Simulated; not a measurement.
# Zn2CdN2: normal modes, part 2 of 4

This session takes Zn2CdN2 and sets out to relax the cell and get the zone-centre phonons.

DFT PBEsol, scalar-relativistic, plane waves, PAW. Earlier steps stand in the parts before.

**3. Relaxing cell and atoms**

input.yaml reads:

```yaml
crystal:
  lattice:
    - [3.4684690724, 0.0, 0.0]
    - [-1.7342345362, 3.0037823289, 0.0]
    - [0.0, 0.0, 6.1113010189]
  atoms:
    - { symbol: Zn, position: [0.66666667, 0.33333333, 0.14813] }
    - { symbol: Zn, position: [0.33333333, 0.66666667, 0.85187] }
    - { symbol: Cd, position: [0.0, 0.0, 0.5] }
    - { symbol: "N", position: [0.66666667, 0.33333333, 0.766063] }
    - { symbol: "N", position: [0.33333333, 0.66666667, 0.233937] }
basis:
  ecutwfc: 420
kpoints:
  mp_grid: { grid: [12, 12, 6] }
hamiltonian:
  xc: pbesol
scf:
  occupations: { method: gaussian, width: 0.1 }
output:
  forces: true
  stress: true
  eigenvalues: true
  write_density: true
  write_potential: true
  elf: true
  volumetric_format: npy
relax:
  adjacent_minimum: "off"
  f_tol: 0.005
  max_steps: 80
  cell: { stress_tol: 0.05 }
```

Run with:

```sh
> dft run input.yaml --threads 2 --pin off --max-ram 5120MiB --backend cpu --events-out ev --progress --plain --runs-dir out
```

The log of the run:

```text
Warning: RAYON_NUM_THREADS=2 ignored (pool sized by the plan → 2); use --threads N
Engine: dft, aarch64-unknown-linux-gnu
Pseudopotentials: kind: paw
Pseudopotential: Zn, paw, valence charge 12, recommended cutoff 420 eV (normal), Zn.paw
Pseudopotential: Cd, paw, valence charge 20, recommended cutoff 420 eV (normal), Cd.paw
Pseudopotential: N, paw, valence charge 5, recommended cutoff 420 eV (normal), N.paw
Functional definition: PBEsol
  exchange = pbesol_x
  correlation = pbesol_c
Crystal: 5 atoms, lattice volume = 63.671 Å³
Basis set: ecut = 420 eV, 1275 PW (Γ), exchange–correlation on 48×48×90 points (8 copies of the dense FFT grid, shifted against one another)
Bands: 33, of which v1, the nominal top of the filled ones, is band 27 counted from 1 (26 counted from 0)
Symmetry: 12 space group operations
Space group: P-3m1 (ITA 164), of the structure as read, at distance tolerance 4.0e-5 Å
k-points: 100 of 864
Non-local potential: Zn, projectors of the file, l = 0: 2, l = 1: 2, l = 2: 3, l = 3: 1
Non-local potential: Cd, projectors of the file, l = 0: 3, l = 1: 2, l = 2: 2, l = 3: 1
Non-local potential: N, projectors of the file, l = 0: 2, l = 1: 2, l = 2: 1
PAW form: soft (Blöchl's): semilocal exchange-correlation on the pseudo side does not see the compensation charge
PAW frozen core: Zn, regenerated for the run's functional, and the local potential with it (the file was generated under x = pbe(κ = 0.804, μ = 0.2195149727645171), c = pbe(β = 0.06672455060314922))
PAW frozen core: Cd, regenerated for the run's functional, and the local potential with it (the file was generated under x = pbe(κ = 0.804, μ = 0.2195149727645171), c = pbe(β = 0.06672455060314922))
PAW frozen core: N, regenerated for the run's functional, and the local potential with it (the file was generated under x = pbe(κ = 0.804, μ = 0.2195149727645171), c = pbe(β = 0.06672455060314922))
PAW one-centre angular grid: Zn, 590 points (default); XC on 64 Gauss nodes
PAW one-centre angular grid: Cd, 590 points (default); XC on 64 Gauss nodes
PAW one-centre angular grid: N, 110 points (default); XC on 64 Gauss nodes
Initial density: superposition of atomic densities (neutral atoms: chi_scale 0, normalization atom), corrected by the library's trained network
Initial wavefunctions: pseudopotential atomic-orbital guess
Functional: x = pbesol(κ = 0.804, μ = 0.12345679012345678), c = pbesol(β = 0.046)
SCF iter   1: F=—  HF=-15501.617788 eV  |F-HF|=—  |Δ(HF+E_count)|=         —  Δρ=1.22e-2  dr2=9.44e-2  ethr=1.77e-3  ⟨swp⟩=5.4  Hψ=12365  notcnv=0
preconditioner: auto → Resta (q_TF=auto, 2.654 Å⁻¹)  ε∞=8.5  [insulator: Δε(μ)=0.162 eV  Ē_g=11.556 eV  σ=0.100 eV  W_gap=0.56  n_scr=22 (ndim 8)  ℏωp=31.6 eV  f_vac=0.008  D(μ)=0.15/eV (n_scr^D=0)  ε∞_Penn≈8.5]
SCF iter   2: F=—  HF=-15501.598697 eV  |F-HF|=—  |Δ(HF+E_count)|=   1.91e-2  Δρ=5.33e-3  dr2=2.15e-2  ethr=1.75e-4  ⟨swp⟩=1.1  Hψ=4109  notcnv=0  defer=5
SCF iter   3: F=—  HF=-15501.594025 eV  |F-HF|=—  |Δ(HF+E_count)|=   4.67e-3  Δρ=1.44e-3  dr2=9.11e-4  ethr=3.98e-5  ⟨swp⟩=2.0  Hψ=4989  notcnv=0  defer=5
SCF iter   4: F=—  HF=-15501.593595 eV  |F-HF|=—  |Δ(HF+E_count)|=   4.30e-4  Δρ=5.59e-4  dr2=1.54e-4  ethr=1.69e-6  ⟨swp⟩=2.0  Hψ=4768  notcnv=0  defer=6
SCF iter   5: F=—  HF=-15501.593567 eV  |F-HF|=—  |Δ(HF+E_count)|=   2.80e-5  Δρ=1.47e-4  dr2=2.26e-5  ethr=2.86e-7  ⟨swp⟩=2.3  Hψ=4641  notcnv=0  defer=6
SCF iter   6: F=—  HF=-15501.593532 eV  |F-HF|=—  |Δ(HF+E_count)|=   3.53e-5  Δρ=4.97e-5  dr2=1.68e-6  ethr=4.18e-8  ⟨swp⟩=2.9  Hψ=5523  notcnv=0  defer=10
SCF iter   7: F=—  HF=-15501.593532 eV  |F-HF|=—  |Δ(HF+E_count)|=   5.74e-7  Δρ=1.64e-5  dr2=1.73e-7  ethr=3.10e-9  ⟨swp⟩=2.1  Hψ=5221  notcnv=0  defer=10
SCF iter   8: F=-15501.593532 eV  HF=-15501.593532 eV  |F-HF|=2.80e-9  |Δ(HF+E_count)|=   1.00e-8  Δρ=3.30e-6  dr2=1.03e-8  ethr=1.85e-10  ⟨swp⟩=11.2  Hψ=21646  notcnv=0
SCF 1 converged in 8 iterations: F = -15501.593532 eV  dr2 = 1.03e-8
relax step   1: F+E_penalty+E_count = -15501.59353233 eV  Δ(F+E_penalty+E_count) = +0.000e0 eV  max|allowed force component| = 7.359e-2 eV/Å  Δτ_max = 0.0000 Å  P = -7.208 GPa  Ω = 63.671 Å³  (8 SCF iters, dr2 threshold 1.00e-7 eV, accepted)
Crystal: 5 atoms, lattice volume = 60.102 Å³
Basis set: ecut = 420 eV, 1159 PW (Γ), exchange–correlation on 48×48×90 points (8 copies of the dense FFT grid, shifted against one another)
Initial density: handed on by an earlier stage of this run
Initial wavefunctions: those handed on with the density
iter 1 solved again at ethr=4.31e-5 eV; its pass at ethr=3.10e-3 eV (dr2=2.33e-2 eV) is discarded
SCF iter   1: F=—  HF=-15501.676977 eV  |F-HF|=—  |Δ(HF+E_count)|=         —  Δρ=5.90e-3  dr2=2.36e-2  ethr=4.31e-5  ⟨swp⟩=2.0  Hψ=17971  notcnv=0
preconditioner: auto → Resta (q_TF=auto, 2.680 Å⁻¹)  ε∞=8.4  [insulator: Δε(μ)=0.164 eV  Ē_g=11.903 eV  σ=0.100 eV  W_gap=0.70  n_scr=22 (ndim 8)  ℏωp=32.5 eV  f_vac=0.005  D(μ)=0.07/eV (n_scr^D=0)  ε∞_Penn≈8.4]
SCF iter   2: F=—  HF=-15501.672652 eV  |F-HF|=—  |Δ(HF+E_count)|=   4.32e-3  Δρ=2.95e-3  dr2=6.48e-3  ethr=4.31e-5  ⟨swp⟩=1.6  Hψ=3402  notcnv=0
SCF iter   3: F=—  HF=-15501.671502 eV  |F-HF|=—  |Δ(HF+E_count)|=   1.15e-3  Δρ=7.99e-4  dr2=2.01e-4  ethr=1.20e-5  ⟨swp⟩=2.0  Hψ=5558  notcnv=0
SCF iter   4: F=—  HF=-15501.671425 eV  |F-HF|=—  |Δ(HF+E_count)|=   7.69e-5  Δρ=4.09e-4  dr2=7.34e-5  ethr=3.72e-7  ⟨swp⟩=2.0  Hψ=5379  notcnv=0
SCF iter   5: F=—  HF=-15501.671407 eV  |F-HF|=—  |Δ(HF+E_count)|=   1.84e-5  Δρ=1.53e-4  dr2=1.85e-5  ethr=1.36e-7  ⟨swp⟩=2.0  Hψ=4901  notcnv=0
SCF iter   6: F=—  HF=-15501.671404 eV  |F-HF|=—  |Δ(HF+E_count)|=   2.99e-6  Δρ=2.97e-5  dr2=7.13e-7  ethr=3.43e-8  ⟨swp⟩=2.0  Hψ=4299  notcnv=0
SCF iter   7: F=-15501.671404 eV  HF=-15501.671404 eV  |F-HF|=1.33e-8  |Δ(HF+E_count)|=   1.17e-7  Δρ=1.27e-5  dr2=8.22e-8  ethr=9.26e-10  ⟨swp⟩=9.8  Hψ=26531  notcnv=0
SCF 2 converged in 7 iterations: F = -15501.671404 eV  dr2 = 8.22e-8
relax step   2: F+E_penalty+E_count = -15501.67140369 eV  Δ(F+E_penalty+E_count) = -7.787e-2 eV  max|allowed force component| = 2.458e-1 eV/Å  Δτ_max = 0.0400 Å  P = -0.280 GPa  Ω = 60.102 Å³  energy of the carried Pulay correction = +9.363e-3 eV  (7 SCF iters, dr2 threshold 5.00e-7 eV, accepted)
Crystal: 5 atoms, lattice volume = 60.264 Å³
iter 1 solved again at ethr=2.72e-6 eV; its pass at ethr=3.10e-3 eV (dr2=1.47e-3 eV) is discarded
SCF iter   1: F=—  HF=-15501.683925 eV  |F-HF|=—  |Δ(HF+E_count)|=         —  Δρ=2.22e-3  dr2=1.38e-3  ethr=2.72e-6  ⟨swp⟩=1.9  Hψ=15914  notcnv=0
preconditioner: auto → Resta (q_TF=auto, 2.679 Å⁻¹)  ε∞=8.4  [insulator: Δε(μ)=0.107 eV  Ē_g=11.923 eV  σ=0.100 eV  W_gap=0.54  n_scr=22 (ndim 8)  ℏωp=32.4 eV  f_vac=0.005  D(μ)=0.09/eV (n_scr^D=0)  ε∞_Penn≈8.4]
SCF iter   2: F=—  HF=-15501.683707 eV  |F-HF|=—  |Δ(HF+E_count)|=   2.19e-4  Δρ=1.16e-3  dr2=4.46e-4  ethr=2.56e-6  ⟨swp⟩=1.0  Hψ=3300  notcnv=0
SCF iter   3: F=—  HF=-15501.683585 eV  |F-HF|=—  |Δ(HF+E_count)|=   1.22e-4  Δρ=1.51e-4  dr2=1.33e-5  ethr=8.26e-7  ⟨swp⟩=2.8  Hψ=5585  notcnv=0
SCF iter   4: F=—  HF=-15501.683583 eV  |F-HF|=—  |Δ(HF+E_count)|=   1.16e-6  Δρ=1.23e-4  dr2=7.11e-6  ethr=2.47e-8  ⟨swp⟩=2.0  Hψ=5184  notcnv=0
iter 5 did not close the SCF: its close was put off for the readings that it lacked (scf_convergence_deferred on its scf_iter line)
SCF iter   5: F=-15501.683580 eV  HF=-15501.683580 eV  |F-HF|=3.65e-8  |Δ(HF+E_count)|=   3.65e-6  Δρ=2.04e-5  dr2=2.84e-7  ethr=1.32e-8  ⟨swp⟩=2.0  Hψ=4903  notcnv=0
SCF iter   6: F=-15501.683580 eV  HF=-15501.683580 eV  |F-HF|=1.66e-10  |Δ(HF+E_count)|=   4.53e-8  Δρ=6.63e-6  dr2=1.72e-8  ethr=5.27e-10  ⟨swp⟩=6.4  Hψ=22883  notcnv=0
SCF 3 converged in 6 iterations: F = -15501.683580 eV  dr2 = 1.72e-8
relax step   3: F+E_penalty+E_count = -15501.68357984 eV  Δ(F+E_penalty+E_count) = -1.218e-2 eV  max|allowed force component| = 4.060e-2 eV/Å  Δτ_max = 0.0270 Å  P = -0.249 GPa  Ω = 60.264 Å³  energy of the carried Pulay correction = +8.925e-3 eV  (6 SCF iters, dr2 threshold 5.00e-7 eV, accepted)
[... 11 lines left out ...]
relax step   4: F+E_penalty+E_count = -15501.68409434 eV  Δ(F+E_penalty+E_count) = -5.145e-4 eV  max|allowed force component| = 1.038e-2 eV/Å  Δτ_max = 0.0037 Å  P = +0.018 GPa  Ω = 60.171 Å³  energy of the carried Pulay correction = +9.178e-3 eV  (6 SCF iters, dr2 threshold 2.58e-7 eV, accepted)
[... 11 lines left out ...]
relax step   5: F+E_penalty+E_count = -15501.68416075 eV  Δ(F+E_penalty+E_count) = -6.641e-5 eV  max|allowed force component| = 2.803e-3 eV/Å  Δτ_max = 0.0011 Å  P = +0.042 GPa  Ω = 60.161 Å³  energy of the carried Pulay correction = +9.205e-3 eV  (6 SCF iters, dr2 threshold 1.91e-8 eV, accepted)
[... 12 lines left out ...]
relax step   6: F+E_penalty+E_count = -15501.68413411 eV  Δ(F+E_penalty+E_count) = +2.664e-5 eV  max|allowed force component| = 6.020e-4 eV/Å  Δτ_max = 0.0005 Å  P = -0.000 GPa  Ω = 60.174 Å³  energy of the carried Pulay correction = +9.167e-3 eV  (6 SCF iters, dr2 threshold 1.16e-8 eV, accepted)
[... 12 lines left out ...]
relax step   7: F+E_penalty+E_count = -15501.67677087 eV  Δ(F+E_penalty+E_count) = +7.363e-3 eV  max|allowed force component| = 1.008e-3 eV/Å  Δτ_max = 0.0000 Å  P = -0.146 GPa  Ω = 60.174 Å³  stress off target by 1.78e-1 GPa  SCF on the basis re-selected at this cell (its energy is not comparable with the rows above)  (7 SCF iters)
[... 13 lines left out ...]
relax step   8: F+E_penalty+E_count = -15501.67697279 eV  Δ(F+E_penalty+E_count) = -2.019e-4 eV  max|allowed force component| = 2.933e-4 eV/Å  Δτ_max = 0.0002 Å  P = -0.004 GPa  Ω = 60.111 Å³  energy of the carried Pulay correction = +1.676e-4 eV  (6 SCF iters, dr2 threshold 7.95e-8 eV, accepted)
iter 1 solved again at ethr=1.42e-7 eV; its pass at ethr=3.10e-3 eV (dr2=7.68e-5 eV) is discarded
SCF iter   1: F=—  HF=-15501.676802 eV  |F-HF|=—  |Δ(HF+E_count)|=         —  Δρ=6.09e-6  dr2=3.94e-9  ethr=1.42e-7  ⟨swp⟩=3.0  Hψ=20960  notcnv=0
eigensolver tolerance schedule: the retry pair's looser diagonalisation over-reported the residual by 19524.06 of it (diagonalisation noise at 8.63 of the residual, at the tolerance the schedule requests for it); recorded, not acted on — ethr = c·dr2/N_el stays at c = 1.0e-1
SCF iter   2: F=—  HF=-15501.676799 eV  |F-HF|=—  |Δ(HF+E_count)|=   2.92e-6  Δρ=4.28e-6  dr2=3.33e-9  ethr=7.29e-12  ⟨swp⟩=3.0  Hψ=8574  notcnv=0
SCF iter   3: F=—  HF=-15501.676799 eV  |F-HF|=—  |Δ(HF+E_count)|=   1.04e-9  Δρ=1.46e-6  dr2=2.92e-10  ethr=6.17e-12  ⟨swp⟩=2.0  Hψ=4356  notcnv=0
iter 4 did not close the SCF: its close was put off for the readings that it lacked (scf_convergence_deferred on its scf_iter line)
SCF iter   4: F=-15501.676799 eV  HF=-15501.676799 eV  |F-HF|=3.46e-11  |Δ(HF+E_count)|=  1.38e-10  Δρ=2.64e-7  dr2=4.26e-11  ethr=1.00e-12  ⟨swp⟩=2.0  Hψ=4901  notcnv=0
iter 5 did not close the SCF: its close was put off for the readings that it lacked (scf_convergence_deferred on its scf_iter line)
SCF iter   5: F=-15501.676799 eV  HF=-15501.676799 eV  |F-HF|=0.00e0  |Δ(HF+E_count)|=  1.82e-12  Δρ=9.30e-8  dr2=5.17e-12  ethr=1.00e-12  ⟨swp⟩=1.0  Hψ=3300  notcnv=0
iter 6 did not close the SCF: its close was put off for the readings that it lacked (scf_convergence_deferred on its scf_iter line)
SCF iter   6: F=-15501.676799 eV  HF=-15501.676799 eV  |F-HF|=0.00e0  |Δ(HF+E_count)|=  1.82e-12  Δρ=2.98e-8  dr2=7.11e-13  ethr=1.00e-12  ⟨swp⟩=1.0  Hψ=3300  notcnv=0
iter 7 did not close the SCF: its close was put off for the readings that it lacked (scf_convergence_deferred on its scf_iter line)
SCF iter   7: F=-15501.676799 eV  HF=-15501.676799 eV  |F-HF|=1.82e-12  |Δ(HF+E_count)|=  1.82e-12  Δρ=1.35e-8  dr2=1.18e-13  ethr=1.00e-12  ⟨swp⟩=1.0  Hψ=3300  notcnv=0
SCF iter   8: F=-15501.676799 eV  HF=-15501.676799 eV  |F-HF|=5.46e-12  |Δ(HF+E_count)|=  5.46e-12  Δρ=4.88e-9  dr2=1.13e-14  ethr=1.00e-12  ⟨swp⟩=3.0  Hψ=12172  notcnv=0
SCF 9 converged in 8 iterations: F = -15501.676799 eV  dr2 = 1.13e-14
relax step   9: F+E_penalty+E_count = -15501.67679865 eV  Δ(F+E_penalty+E_count) = +1.741e-4 eV  max|allowed force component| = 3.080e-4 eV/Å  Δτ_max = 0.0000 Å  P = -0.005 GPa  Ω = 60.111 Å³  stress off target by 9.25e-3 GPa  SCF on the basis re-selected at this cell (its energy is not comparable with the rows above)  (8 SCF iters)
basis re-selected at this cell: Δ(F+E_penalty+E_count) = +1.741e-4 eV, ΔP = -0.001 GPa vs the last step (what re-selecting the basis moved, of the pressure what is left beyond the Pulay correction that the steps carried, after the strain that the cell walked since its last selection, with what the two solves' SCF thresholds leave and, on support functions, any second-order correction that the steps lacked; it is no measure of the basis error at this ecutwfc). This SCF's stress stands 9.25e-3 GPa from its target on what of the cell is left free (relax.cell.stress_tol is 5.00e-2 GPa) and its largest allowed force component is 3.08e-4 eV/Å (relax.f_tol is 5.00e-3 eV/Å): within both
SCF converged after 8 iterations
Free energy (F): -15501.676799 eV
Harris-Foulkes:  -15501.676799 eV  (|F-HF|=5.46e-12)
Internal energy: -15501.676341 eV  (E = F + TS)
E sigma→0 (E₀):  -15501.676570 eV
Entropy (-TS):   -0.000457 eV (-0.091 meV/atom)
Fermi energy:    12.378682 eV
--- Per-component energies (eV) ---
  E_band       = -218.512448
  E_kinetic    = 1023.782356
  E_local      = -6234.406209  (includes V_loc(G=0)·N_el)
  E_nonlocal   = 1362.542225
  E_hartree    = 2739.522931
  E_xc         = -565.619131
  E_vxc        = -477.861211  (∫ρ·V_xc dr)
  E_paw        = -7841.325110  (= ΣΔE_a)
  E_vpaw       = -1371.614903  (= ΣTr[D̂ρ^β])
  E_aug_tail   = -0.000565  (compensation charges beyond the density's cutoff)
  E_ewald      = -5988.165707
  E_core_change = 1.992867  (= ΣΔE_core)
  E_smearing   = -0.000457  (= −TS)
  E_closure    = 0.000000  (closes the sum)
  Σ components = -15501.676799   (vs F -15501.676799, Δ=0.00e0)
--- Forces (eV/Å), atoms counted from 1 ---
  atom   1  Zn     0.00000000    -0.00000000     0.00009864
  atom   2  Zn    -0.00000000     0.00000000    -0.00009864
  atom   3  Cd     0.00000000    -0.00000000     0.00000000
  atom   4  N      0.00000000     0.00000000    -0.00030805
  atom   5  N     -0.00000000    -0.00000000     0.00030805
  max |Σ_I F_I| component: 9.25e-18 eV/Å
--- Stress (GPa, compression-positive) ---
       -0.002929      -0.000000       0.000000
       -0.000000      -0.002929       0.000000
        0.000000       0.000000      -0.009246
  P = ⅓ Tr σ = -0.0050 GPa (-0.050 kbar)
--- Band table (eV; the first three rows and the last of 100) ---
  k-point 0: bands = ["-89.6664", "-50.7796", "-50.7796", "-50.7752", "-2.9542", "-1.8042", "3.6621", "3.9177", "3.9177", "4.1282", "4.1282", "5.2349", "5.2349", "5.6404", "5.6404", "5.6667", "5.7018", "6.0025", "6.0025", "6.4141", "6.4141", "6.4214", "11.2910", "11.6622", "11.8508", "11.8508", "12.0501", "12.0501", "14.5783", "18.1723", "20.8261", "20.8261", "21.6456"]
  k-point 1: bands = ["-89.6664", "-50.7796", "-50.7796", "-50.7752", "-2.8941", "-1.8899", "3.6662", "3.9099", "3.9099", "4.1358", "4.1358", "5.2658", "5.2658", "5.3511", "5.6027", "5.6027", "5.9801", "5.9801", "6.0660", "6.4449", "6.4449", "6.5409", "10.5134", "11.7559", "11.7559", "12.1573", "12.1573", "12.4449", "14.5680", "18.1012", "20.6183", "20.7453", "20.7453"]
  k-point 2: bands = ["-89.6664", "-50.7796", "-50.7796", "-50.7752", "-2.7308", "-2.1034", "3.6743", "3.8949", "3.8949", "4.1516", "4.1516", "5.1644", "5.3416", "5.3416", "5.5201", "5.5201", "5.9351", "5.9351", "6.1955", "6.4987", "6.4987", "7.0133", "9.6827", "11.6489", "11.6489", "12.2882", "12.2882", "13.2906", "14.4749", "18.0449", "19.3516", "20.5853", "20.5853"]
  k-point 99: bands = ["-89.6660", "-50.7856", "-50.7856", "-50.7742", "-1.4531", "-1.4531", "3.8365", "3.8365", "4.0684", "4.1918", "4.1918", "5.4384", "5.4384", "5.5432", "5.6436", "5.8810", "6.0124", "6.0124", "6.2716", "6.6865", "6.6865", "7.4282", "7.7875", "7.7875", "8.7931", "11.1951", "11.1951", "16.0751", "16.0751", "16.2039", "18.2384", "19.1292", "19.1292"]
--- Relaxed structure (7 steps of the walk, 7 accepted, 2 SCFs on fresh bases) ---
  F+E_penalty+E_count = -15501.67679865 eV   max|allowed force component| = 3.080e-4 eV/Å   (the final SCF, on the basis selected at the relaxed cell)
  cell:  # Å, volume = 60.1106 Å³
    - [3.414194327196465, 1.3383046251414617e-33, -5.302248225178594e-18]
    - [-1.7070971635982326, 2.956779020808859, 2.651124112589295e-18]
    - [-9.342345082172993e-18, -4.8127927228921625e-33, 5.954485814935331]
  atoms:
    - { symbol: Zn, position: [0.6666666666666665, 0.33333333333333326, 0.14771537074350052] }
    - { symbol: Zn, position: [0.33333333333333326, 0.6666666666666665, 0.8522846292564993] }
    - { symbol: Cd, position: [-1.925929944387236e-34, -6.123157058292578e-34, 0.49999999999999994] }
    - { symbol: N, position: [0.6666666666666665, 0.33333333333333326, 0.7647637372795684] }
    - { symbol: N, position: [0.33333333333333326, 0.6666666666666665, 0.23523626272043177] }
```

It took 62 s on 2 threads of Arm Neoverse V1, shared host; peak memory 0.48 GiB.

Step by step:

```
step  E - E(step 1) (eV/cell)  largest force component (eV/Å)  pressure (GPa)  volume (Å³)
   1                   0.0000                          0.0736           -7.21        63.67
   2                  -0.0779                          0.2458           -0.28        60.10
   3                  -0.0900                          0.0406           -0.25        60.26
   4                  -0.0906                          0.0104            0.02        60.17
   5                  -0.0906                          0.0028            0.04        60.16
   6                  -0.0906                          0.0006            0.00        60.17
   7                  -0.0832                          0.0010           -0.15        60.17
   8                  -0.0834                          0.0003            0.00        60.11
   9                  -0.0833                          0.0003           -0.01        60.11
```

Step 1 is the start. Steps 7, 9 each repeat the geometry before them on a plane-wave basis chosen anew, so the energy can jump there without any move.

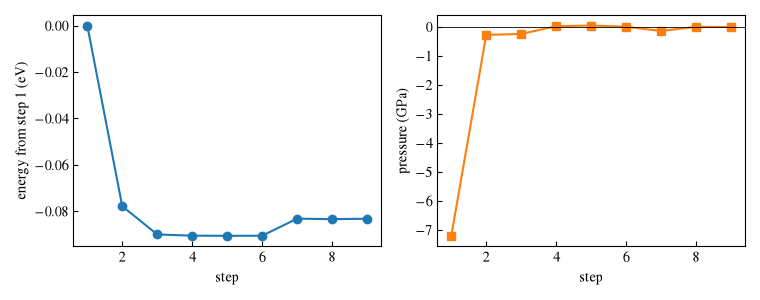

Energy and pressure along the relaxation.

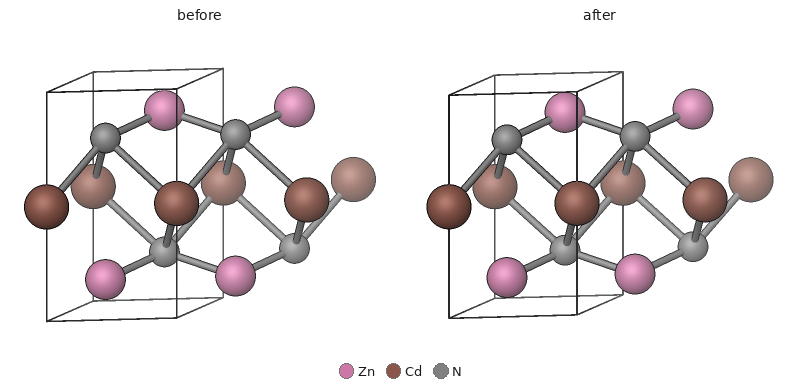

The structure before (left) and after (right) the relaxation, drawn at the same scale.

|  | before | after | change |
| --- | --- | --- | --- |
| a (Å) | 3.468 | 3.414 | -1.6 % |
| b (Å) | 3.468 | 3.414 | -1.6 % |
| c (Å) | 6.111 | 5.954 | -2.6 % |
| volume (Å³/atom) | 12.73 | 12.02 | -5.6 % |
| shortest distance (Å) | 2.070 | 2.039 | -1.5 % |
| space group (0.01 Å) | P-3m1 | P-3m1 | same |

The run keeps the 12 symmetry operations of the start, so it could not have lowered the symmetry.

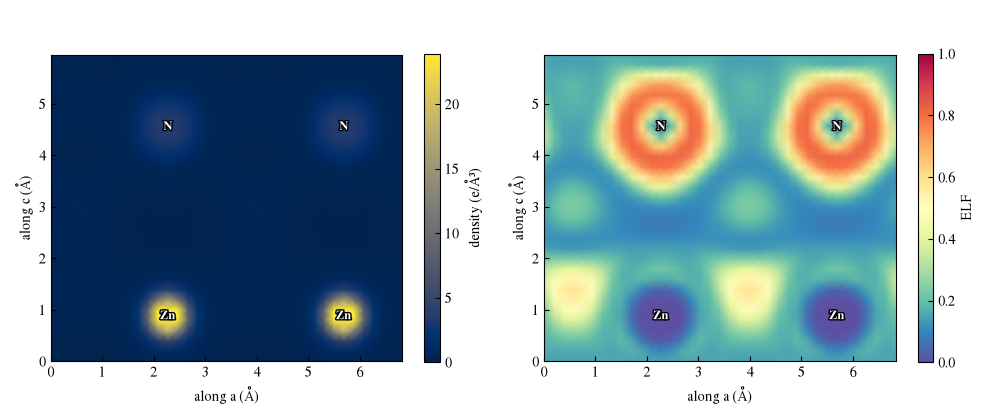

Density (left) and ELF (right) in a lattice plane of the grid's cell (edges 3.41 and 5.95 Å, at 0.333 of the third edge), which holds Zn and N. Only atoms in the plane are labelled; the density scale stops at 23.90 e/Å³. Both are smooth fields of the valence electrons: close to the nuclei they are not physical.

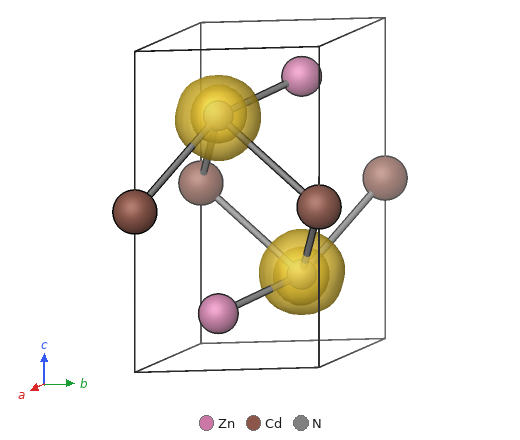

Surface of ELF = 0.77, drawn in one cell.

The highest ELF values outside the cores: 0.83 in the shell around N, 0.7 Å from N.

(Part 2 of 4 ends here.)
